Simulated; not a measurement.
# GdCo₂Si₂: which moments are parallel?

GdCo₂Si₂, tetragonal, space group I4/mmm (No. 139). Collinear spins, LDA+U. Arrows show the moments; their direction in space is only a way to draw them. Other atoms are drawn small. Thin lines mark a cell that repeats in the calculation.

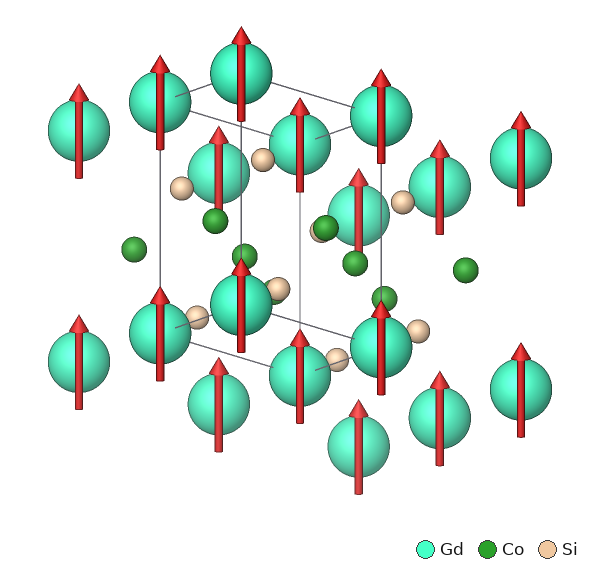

The Gd atoms carry 7.06 μB each, as the program attributes them to the atoms. The cell that ran holds one such atom, so the moments of all Gd atoms are parallel by construction. Whether this order is the lowest in energy takes runs of other orders to tell.

Run time: 2.7 min on 4 threads of Arm Neoverse V2, shared host (SCF, LDA+U, spin-polarised, GdCo2Si2, 5 atoms, k-mesh 16×16×16, cutoff 420 eV).
